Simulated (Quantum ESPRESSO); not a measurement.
# Phonon dispersion of SrO by LDA and PBE

SrO, cubic, space group Fm3̄m (No. 225). Each set was computed in Quantum ESPRESSO at the lattice constants that its functional gives at zero pressure. Both runs share their settings: phonons by linear response on a 4 × 4 × 4 mesh of wavevectors (a plane-wave cutoff of 1252 eV and 8 × 8 × 8 k-points).

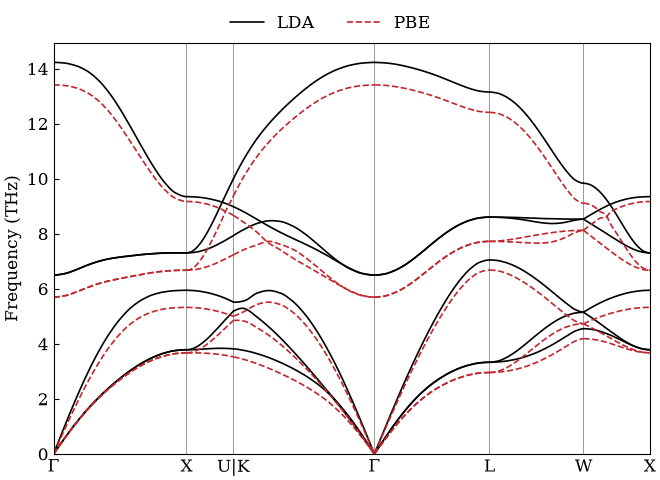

```
functional  lattice constants  highest frequency on the path
       LDA        a = 5.061 Å                      14.22 THz
       PBE        a = 5.191 Å                      13.40 THz
```

LDA has the smaller cell and the higher top frequency, PBE the larger cell and the lower: 7.9 % more volume goes with a top frequency 5.8 % lower. At X the lowest branch lies at 3.79 THz (LDA) and 3.68 THz (PBE).

Measured cost of this study's runs, whether or not they are used above (SrO, 2 atoms, k-mesh 8×8×8, cutoff 92 Ry), on shared hosts:

| program | run | level | q-mesh | hardware | wall time |
| --- | --- | --- | --- | --- | --- |
| Quantum ESPRESSO's pw.x | SCF | LDA | – | 4 MPI ranks of Arm Neoverse V1 | 8.6 s |
| Quantum ESPRESSO's ph.x | phonons by linear response | LDA | 4×4×4 | 4 MPI ranks of Arm Neoverse V1 | 50 min |
| Quantum ESPRESSO's matdyn.x | phonon dispersion | LDA | 4×4×4 | 1 thread of Arm Neoverse V1 | 0.49 s |
| Quantum ESPRESSO's pw.x | SCF | PBE | – | 4 MPI ranks of Arm Neoverse V1 | 9 s |
| Quantum ESPRESSO's ph.x | phonons by linear response | PBE | 4×4×4 | 4 MPI ranks of Arm Neoverse V1 | 58 min |
| Quantum ESPRESSO's matdyn.x | phonon dispersion | PBE | 4×4×4 | 1 thread of Arm Neoverse V1 | 0.5 s |

Each time is that of one step. Some steps read the files of earlier runs, which need not all be listed here.

[This study's Quantum ESPRESSO runs used version 7.5.]
